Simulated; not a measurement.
# How electrons decay in KCl

KCl, cubic, space group Pm3̄m (No. 221), with a = 3.839 Å. The states were computed for this cell by PBE. Shown are waves along the normal of the (001) plane, without any component across it: on the right those that travel, on the left how fast the others decay. Energies count from the highest filled level.

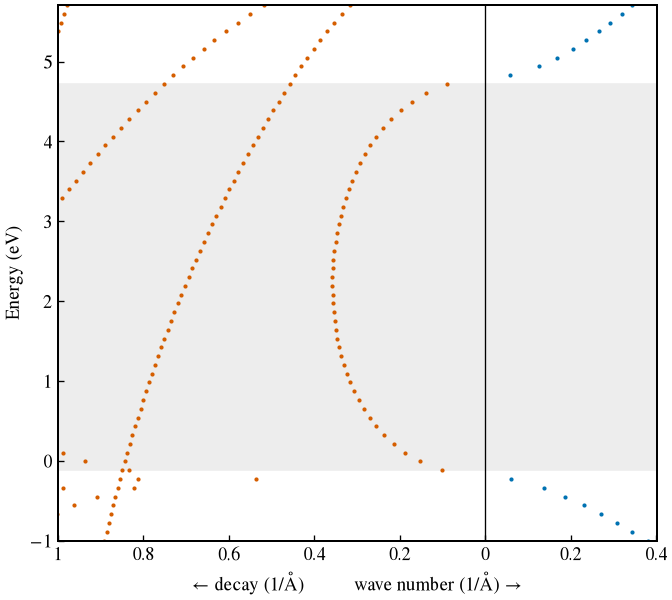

In the shaded range no wave travels along this direction; there every state dies off. The slowest one falls off by a factor e over 2.8 Å where it decays the fastest, 2.3 eV above the lower edge of that range. The chance to tunnel goes with the square of the amplitude: a layer 2.0 nm thick passes of the order of exp(−2 × 0.36 × 20) = 6 × 10⁻⁷ of the waves at that energy. PBE makes the gap too small as a rule, and with it the decay. KCl normally takes another structure (Fm3̄m).

The run (SCF and transmission, PBE, KCl, 2 atoms, k-mesh 6×6×6, cutoff 420 eV) took 40 s on 2 threads of Arm Neoverse N1, overloaded host.
